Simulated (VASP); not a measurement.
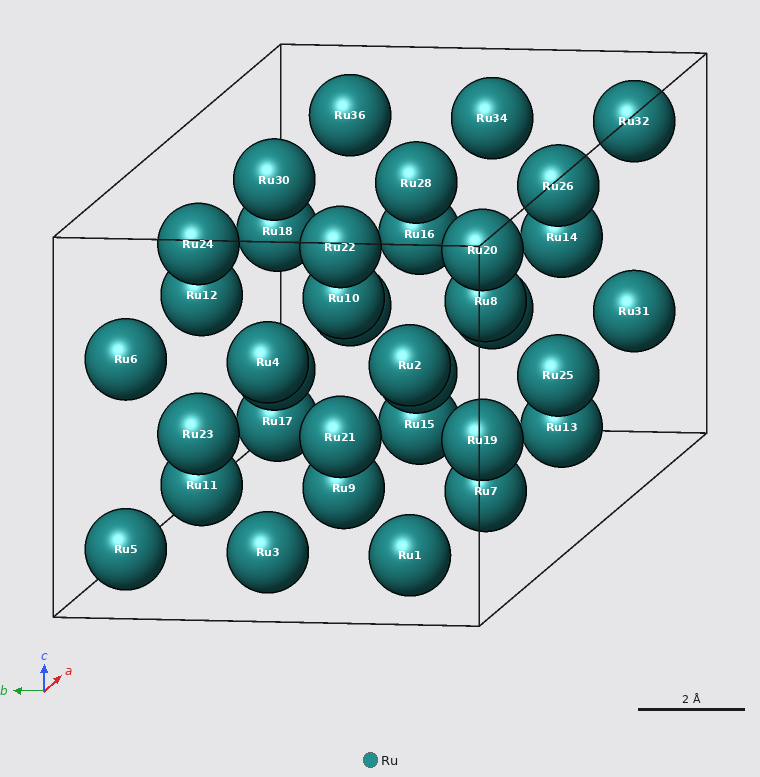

The input geometry (spheres-only view of the cell of the calculation, seen at an oblique angle; atoms are numbered from 1 in the order of the input).

## Core levels calculation of Ru (part 1 of 5)

System: Ru (36 atoms in the cell).
Method: Kohn-Sham DFT of a periodic cell, PBEsol, VASP PAW PBE potentials, recommended, no spin polarisation (VASP 6.6.1).

The structure derives from an entry of the Crystallography Open Database.

**INCAR**
```
  ALGO = Normal
  CLL = 2
  CLN = 3
  CLNT = 1
  CLZ = 1
  EDIFF = 1E-6
  ENCUT = 520
  GGA = PS
  ICORELEVEL = 2
  ISIF = 2
  ISMEAR = 1
  KPAR = 8
  LASPH = T
  LCHARG = F
  LREAL = F
  LWAVE = F
  NELECT = 505.0
  NELM = 80
  PREC = Accurate
  SIGMA = 0.1
```

**KPOINTS**
```
k-points
0
Gamma
  5 5 4
```

**POSCAR**
```
Ru
1.0
    8.1174000000      0.0000000000      0.0000000000
   -4.0587000000      7.0298746130      0.0000000000
    0.0000000000      0.0000000000      8.5638000000
Ru Ru
1 35
Direct
    0.1111111111      0.2222222222      0.1250000000
    0.1111111111      0.2222222222      0.6250000000
    0.1111111111      0.5555555556      0.1250000000
    0.1111111111      0.5555555556      0.6250000000
    0.1111111111      0.8888888889      0.1250000000
    0.1111111111      0.8888888889      0.6250000000
    0.4444444444      0.2222222222      0.1250000000
    0.4444444444      0.2222222222      0.6250000000
    0.4444444444      0.5555555556      0.1250000000
    0.4444444444      0.5555555556      0.6250000000
    0.4444444444      0.8888888889      0.1250000000
    0.4444444444      0.8888888889      0.6250000000
    0.7777777778      0.2222222222      0.1250000000
    0.7777777778      0.2222222222      0.6250000000
    0.7777777778      0.5555555556      0.1250000000
    0.7777777778      0.5555555556      0.6250000000
    0.7777777778      0.8888888889      0.1250000000
    0.7777777778      0.8888888889      0.6250000000
    0.2222222222      0.1111111111      0.3750000000
    0.2222222222      0.1111111111      0.8750000000
    0.2222222222      0.4444444444      0.3750000000
    0.2222222222      0.4444444444      0.8750000000
    0.2222222222      0.7777777778      0.3750000000
    0.2222222222      0.7777777778      0.8750000000
    0.5555555556      0.1111111111      0.3750000000
    0.5555555556      0.1111111111      0.8750000000
    0.5555555556      0.4444444444      0.3750000000
    0.5555555556      0.4444444444      0.8750000000
    0.5555555556      0.7777777778      0.3750000000
    0.5555555556      0.7777777778      0.8750000000
    0.8888888889      0.1111111111      0.3750000000
    0.8888888889      0.1111111111      0.8750000000
    0.8888888889      0.4444444444      0.3750000000
    0.8888888889      0.4444444444      0.8750000000
    0.8888888889      0.7777777778      0.3750000000
    0.8888888889      0.7777777778      0.8750000000
```

Launched with:
```bash
cat potpaw_PBE.64/Ru_pv/POTCAR potpaw_PBE.64/Ru_pv/POTCAR > POTCAR
mpirun -np 8 vasp_std > vasp.out
```

**OSZICAR**
```
N       E                     dE             d eps       ncg     rms          rms(c)
DAV:   1     0.674165970428E+04    0.67417E+04   -0.29759E+05  9210   0.187E+03
DAV:   2    -0.305692160874E+03   -0.70474E+04   -0.68484E+04  9267   0.605E+02
DAV:   3    -0.643288823554E+03   -0.33760E+03   -0.30921E+03 10421   0.128E+02
DAV:   4    -0.658715010179E+03   -0.15426E+02   -0.14879E+02 10823   0.216E+01
DAV:   5    -0.659191788694E+03   -0.47678E+00   -0.47376E+00 11407   0.335E+00    0.103E+02
DAV:   6    -0.639325820304E+03    0.19866E+02   -0.18518E+02  9407   0.360E+01    0.408E+01
DAV:   7    -0.645525010900E+03   -0.61992E+01   -0.73577E+01 10290   0.319E+01    0.825E+01
DAV:   8    -0.637567377716E+03    0.79576E+01   -0.32966E+01 11052   0.210E+01    0.432E+01
DAV:   9    -0.630521435256E+03    0.70459E+01   -0.14639E+01 10743   0.165E+01    0.234E+01
DAV:  10    -0.622910649048E+03    0.76108E+01   -0.96536E+00 10242   0.115E+01    0.151E+01
DAV:  11    -0.622541213713E+03    0.36944E+00   -0.14301E+00 10438   0.393E+00    0.149E+01
DAV:  12    -0.622349309328E+03    0.19190E+00   -0.14840E-01 10550   0.138E+00    0.139E+01
DAV:  13    -0.621848485118E+03    0.50082E+00   -0.29649E-01  9839   0.213E+00    0.951E+00
DAV:  14    -0.621872078349E+03   -0.23593E-01   -0.15032E+00  9799   0.399E+00    0.683E+00
DAV:  15    -0.621720651786E+03    0.15143E+00   -0.19808E-01  9648   0.174E+00    0.518E+00
DAV:  16    -0.621628631467E+03    0.92020E-01   -0.70806E-02  9882   0.114E+00    0.283E+00
DAV:  17    -0.621618201971E+03    0.10429E-01   -0.16021E-02  9973   0.418E-01    0.121E+00
DAV:  18    -0.621616719075E+03    0.14829E-02   -0.24248E-03 10461   0.246E-01    0.834E-01
DAV:  19    -0.621613627543E+03    0.30915E-02   -0.91010E-03  9888   0.333E-01    0.152E-01
DAV:  20    -0.621613698475E+03   -0.70931E-04   -0.10517E-03  9924   0.105E-01    0.179E-01
DAV:  21    -0.621613399907E+03    0.29857E-03   -0.72257E-04  9759   0.108E-01    0.410E-02
DAV:  22    -0.621613387114E+03    0.12793E-04   -0.78060E-05  8860   0.310E-02    0.213E-02
DAV:  23    -0.621613389297E+03   -0.21826E-05   -0.87958E-06  8830   0.116E-02    0.250E-02
DAV:  24    -0.621613384100E+03    0.51963E-05   -0.39095E-06  8045   0.776E-03    0.605E-03
DAV:  25    -0.621613383879E+03    0.22106E-06   -0.81073E-07  5033   0.339E-03
   1 F= -.62161338E+03 E0= -.62161928E+03  d E =0.176817E-01
```

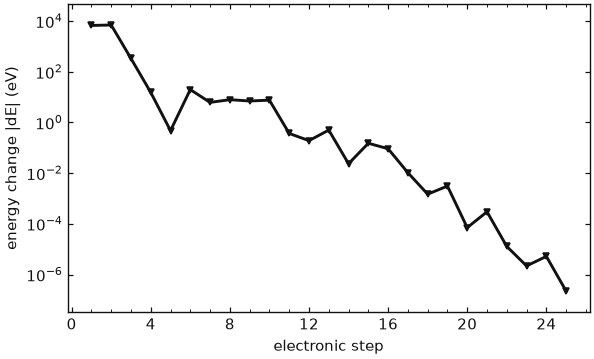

Convergence of the self-consistent field: energy change |dE| against the electronic step. It takes 25 electronic steps. The density is held fixed in the first few steps, and dE rises again when its update begins.

**Parts of OUTCAR**
```
EDIFF = 1E-6
   ENCUT = 520
   GGA = PS
   ISIF = 2
   ISMEAR = 1
   LASPH = T
   LREAL = F
   NELECT = 505.0
   NELM = 80
   PREC = Accurate

 ion  position               nearest neighbor table
   1  0.111  0.222  0.125-  19 2.65  20 2.65  31 2.65  32 2.65  21 2.65  22 2.65   7 2.71  13 2.71
                             5 2.71  17 2.71   9 2.71   3 2.71
   2  0.111  0.222  0.625-  19 2.65  20 2.65  31 2.65  32 2.65  21 2.65  22 2.65   8 2.71  14 2.71
                             6 2.71  18 2.71  10 2.71   4 2.71
   3  0.111  0.556  0.125-  33 2.65  34 2.65  23 2.65  24 2.65  21 2.65  22 2.65   9 2.71  15 2.71
                            11 2.71   5 2.71  13 2.71   1 2.71
   4  0.111  0.556  0.625-  33 2.65  34 2.65  23 2.65  24 2.65  21 2.65  22 2.65  10 2.71  16 2.71
                            12 2.71   6 2.71  14 2.71   2 2.71
   5  0.111  0.889  0.125-  23 2.65  24 2.65  35 2.65  36 2.65  19 2.65  20 2.65  11 2.71  17 2.71
                             3 2.71  15 2.71   7 2.71   1 2.71
   6  0.111  0.889  0.625-  23 2.65  24 2.65  35 2.65  36 2.65  19 2.65  20 2.65  12 2.71  18 2.71
                             4 2.71  16 2.71   8 2.71   2 2.71
   7  0.444  0.222  0.125-  19 2.65  20 2.65  27 2.65  28 2.65  25 2.65  26 2.65   1 2.71   5 2.71
                            11 2.71  13 2.71   9 2.71  15 2.71
   8  0.444  0.222  0.625-  19 2.65  20 2.65  27 2.65  28 2.65  25 2.65  26 2.65   2 2.71   6 2.71
                            12 2.71  14 2.71  10 2.71  16 2.71
   9  0.444  0.556  0.125-  21 2.65  22 2.65  29 2.65  30 2.65  27 2.65  28 2.65   3 2.71  11 2.71
                             1 2.71  17 2.71  15 2.71   7 2.71
  10  0.444  0.556  0.625-  21 2.65  22 2.65  29 2.65  30 2.65  27 2.65  28 2.65   4 2.71  12 2.71
                             2 2.71  18 2.71  16 2.71   8 2.71
  11  0.444  0.889  0.125-  23 2.65  24 2.65  25 2.65  26 2.65  29 2.65  30 2.65   5 2.71   3 2.71
                             9 2.71   7 2.71  13 2.71  17 2.71
  12  0.444  0.889  0.625-  23 2.65  24 2.65  25 2.65  26 2.65  29 2.65  30 2.65   6 2.71   4 2.71
                            10 2.71   8 2.71  14 2.71  18 2.71
  13  0.778  0.222  0.125-  25 2.65  26 2.65  31 2.65  32 2.65  33 2.65  34 2.65   1 2.71  17 2.71
                            11 2.71   3 2.71   7 2.71  15 2.71
  14  0.778  0.222  0.625-  25 2.65  26 2.65  31 2.65  32 2.65  33 2.65  34 2.65   2 2.71  18 2.71
                            12 2.71   4 2.71   8 2.71  16 2.71
  15  0.778  0.556  0.125-  27 2.65  28 2.65  35 2.65  36 2.65  33 2.65  34 2.65   3 2.71  17 2.71
                             5 2.71   9 2.71  13 2.71   7 2.71
  16  0.778  0.556  0.625-  27 2.65  28 2.65  35 2.65  36 2.65  33 2.65  34 2.65   4 2.71  18 2.71
                             6 2.71  10 2.71  14 2.71   8 2.71
  17  0.778  0.889  0.125-  29 2.65  30 2.65  35 2.65  36 2.65  31 2.65  32 2.65   5 2.71  15 2.71
                            13 2.71   1 2.71   9 2.71  11 2.71
  18  0.778  0.889  0.625-  29 2.65  30 2.65  35 2.65  36 2.65  31 2.65  32 2.65   6 2.71  16 2.71
                            14 2.71   2 2.71  10 2.71  12 2.71
  19  0.222  0.111  0.375-   7 2.65   8 2.65   1 2.65   2 2.65   5 2.65   6 2.65  31 2.71  21 2.71
                            23 2.71  35 2.71  27 2.71  25 2.71
  20  0.222  0.111  0.875-   7 2.65   8 2.65   1 2.65   2 2.65   5 2.65   6 2.65  32 2.71  22 2.71
                            24 2.71  36 2.71  28 2.71  26 2.71
  21  0.222  0.444  0.375-   9 2.65  10 2.65   1 2.65   2 2.65   3 2.65   4 2.65  33 2.71  19 2.71
                            31 2.71  27 2.71  23 2.71  29 2.71
  22  0.222  0.444  0.875-   9 2.65  10 2.65   1 2.65   2 2.65   3 2.65   4 2.65  34 2.71  20 2.71
                            32 2.71  28 2.71  24 2.71  30 2.71
  23  0.222  0.778  0.375-  11 2.65  12 2.65   5 2.65   6 2.65   3 2.65   4 2.65  35 2.71  19 2.71
                            25 2.71  33 2.71  29 2.71  21 2.71
  24  0.222  0.778  0.875-  11 2.65  12 2.65   5 2.65   6 2.65   3 2.65   4 2.65  36 2.71  20 2.71
                            26 2.71  34 2.71  30 2.71  22 2.71
  25  0.556  0.111  0.375-  13 2.65  14 2.65  11 2.65  12 2.65   7 2.65   8 2.65  31 2.71  27 2.71
                            33 2.71  29 2.71  23 2.71  19 2.71
  26  0.556  0.111  0.875-  13 2.65  14 2.65  11 2.65  12 2.65   7 2.65   8 2.65  32 2.71  28 2.71
                            34 2.71  30 2.71  24 2.71  20 2.71
  27  0.556  0.444  0.375-  15 2.65  16 2.65   7 2.65   8 2.65   9 2.65  10 2.65  33 2.71  25 2.71
                            19 2.71  35 2.71  21 2.71  29 2.71
  28  0.556  0.444  0.875-  15 2.65  16 2.65   7 2.65   8 2.65   9 2.65  10 2.65  34 2.71  26 2.71
                            20 2.71  36 2.71  22 2.71  30 2.71
  29  0.556  0.778  0.375-  17 2.65  18 2.65   9 2.65  10 2.65  11 2.65  12 2.65  35 2.71  31 2.71
                            25 2.71  23 2.71  21 2.71  27 2.71
  30  0.556  0.778  0.875-  17 2.65  18 2.65   9 2.65  10 2.65  11 2.65  12 2.65  36 2.71  32 2.71
                            26 2.71  24 2.71  22 2.71  28 2.71
  31  0.889  0.111  0.375-   1 2.65   2 2.65  13 2.65  14 2.65  17 2.65  18 2.65  25 2.71  19 2.71
                            33 2.71  29 2.71  21 2.71  35 2.71
  32  0.889  0.111  0.875-   1 2.65   2 2.65  13 2.65  14 2.65  17 2.65  18 2.65  26 2.71  20 2.71
                            34 2.71  30 2.71  22 2.71  36 2.71
  33  0.889  0.444  0.375-   3 2.65   4 2.65  13 2.65  14 2.65  15 2.65  16 2.65  27 2.71  21 2.71
                            25 2.71  31 2.71  23 2.71  35 2.71
  34  0.889  0.444  0.875-   3 2.65   4 2.65  13 2.65  14 2.65  15 2.65  16 2.65  28 2.71  22 2.71
                            26 2.71  32 2.71  24 2.71  36 2.71
  35  0.889  0.778  0.375-   5 2.65   6 2.65  17 2.65  18 2.65  15 2.65  16 2.65  29 2.71  23 2.71
                            19 2.71  31 2.71  27 2.71  33 2.71
  36  0.889  0.778  0.875-   5 2.65   6 2.65  17 2.65  18 2.65  15 2.65  16 2.65  30 2.71  24 2.71
                            20 2.71  32 2.71  28 2.71  34 2.71

  LATTYP: Found a hexagonal cell.
 ALAT       =     8.1174000000
 C/A-ratio  =     1.0549929780

  Lattice vectors:

 A1 = (   8.1174000000,   0.0000000000,   0.0000000000)
 A2 = (  -4.0587000000,   7.0298746130,   0.0000000000)
 A3 = (   0.0000000000,   0.0000000000,   8.5638000000)

Analysis of symmetry for initial positions (statically):
=====================================================================
 Subroutine PRICEL returns:
 Original cell was already a primitive cell.

 Routine SETGRP: Setting up the symmetry group for a
 hexagonal supercell.

 Subroutine GETGRP returns: Found 12 space group operations
 (whereof  2 operations were pure point group operations)
 out of a pool of 24 trial point group operations.

The static configuration has the point symmetry C_1h.
 The point group associated with its full space group is D_3h.

Analysis of symmetry for dynamics (positions and initial velocities):
=====================================================================
 Subroutine PRICEL returns:
 Original cell was already a primitive cell.

 Routine SETGRP: Setting up the symmetry group for a
 hexagonal supercell.

 Subroutine GETGRP returns: Found 12 space group operations
 (whereof  2 operations were pure point group operations)
 out of a pool of 24 trial point group operations.

The dynamic configuration has the point symmetry C_1h.
 The point group associated with its full space group is D_3h.

 Subroutine INISYM returns: Found 12 space group operations
 (whereof  2 operations are pure point group operations),
 and found     1 'primitive' translations

----------------------------------------------------------------------------------------

                                     Primitive cell

  volume of cell :     488.6873

  direct lattice vectors                    reciprocal lattice vectors
     8.117400000  0.000000000  0.000000000     0.123192155  0.071125024  0.000000000
    -4.058700000  7.029874613  0.000000000     0.000000000  0.142250048  0.000000000
     0.000000000  0.000000000  8.563800000     0.000000000  0.000000000  0.116770592

  length of vectors
     8.117400000  8.117400000  8.563800000     0.142250048  0.142250048  0.116770592

  position of ions in fractional coordinates (direct lattice)
     0.111111111  0.222222222  0.125000000
     0.111111111  0.222222222  0.625000000
     0.111111111  0.555555556  0.125000000
     0.111111111  0.555555556  0.625000000
     0.111111111  0.888888889  0.125000000
     0.111111111  0.888888889  0.625000000
     0.444444444  0.222222222  0.125000000
     0.444444444  0.222222222  0.625000000
     0.444444444  0.555555556  0.125000000
     0.444444444  0.555555556  0.625000000
     0.444444444  0.888888889  0.125000000
     0.444444444  0.888888889  0.625000000
     0.777777778  0.222222222  0.125000000
     0.777777778  0.222222222  0.625000000
     0.777777778  0.555555556  0.125000000
     0.777777778  0.555555556  0.625000000
     0.777777778  0.888888889  0.125000000
     0.777777778  0.888888889  0.625000000
     0.222222222  0.111111111  0.375000000
     0.222222222  0.111111111  0.875000000
     0.222222222  0.444444444  0.375000000
     0.222222222  0.444444444  0.875000000
     0.222222222  0.777777778  0.375000000
     0.222222222  0.777777778  0.875000000
     0.555555556  0.111111111  0.375000000
     0.555555556  0.111111111  0.875000000
     0.555555556  0.444444444  0.375000000
     0.555555556  0.444444444  0.875000000
     0.555555556  0.777777778  0.375000000
     0.555555556  0.777777778  0.875000000
     0.888888889  0.111111111  0.375000000
     0.888888889  0.111111111  0.875000000
     0.888888889  0.444444444  0.375000000
     0.888888889  0.444444444  0.875000000
     0.888888889  0.777777778  0.375000000
     0.888888889  0.777777778  0.875000000

  ion indices of the primitive-cell ions
   primitive index   ion index
                 1           1
                 2           2
                 3           3
                 4           4
                 5           5
                 6           6
                 7           7
                 8           8
                 9           9
                10          10
                11          11
                12          12
                13          13
                14          14
                15          15
                16          16
                17          17
                18          18
                19          19
                20          20
                21          21
                22          22
                23          23
                24          24
                25          25
                26          26
                27          27
                28          28
                29          29
                30          30
                31          31
                32          32
                33          33
                34          34
                35          35
                36          36

----------------------------------------------------------------------------------------

 KPOINTS: k-points

Automatic generation of k-mesh.
 Grid dimensions read from file:
 generate k-points for:    5    5    4

 Generating k-lattice:

  Cartesian coordinates                     Fractional coordinates (reciprocal lattice)
     0.024638431  0.014225005  0.000000000     0.200000000  0.000000000  0.000000000
     0.000000000  0.028450010  0.000000000     0.000000000  0.200000000  0.000000000
     0.000000000  0.000000000  0.029192648     0.000000000  0.000000000  0.250000000

  Length of vectors
     0.028450010  0.028450010  0.029192648

  Shift w.r.t. Gamma in fractional coordinates (k-lattice)
     0.000000000  0.000000000  0.000000000

 Subroutine IBZKPT returns following result:
 ===========================================

 Found     15 irreducible k-points:
```

Time and hardware: the VASP run behind this (36 atoms in its input) needed 11 min (wall time) on 8 MPI ranks of Intel Xeon 6975P-C (Granite Rapids). The host was shared with other jobs.
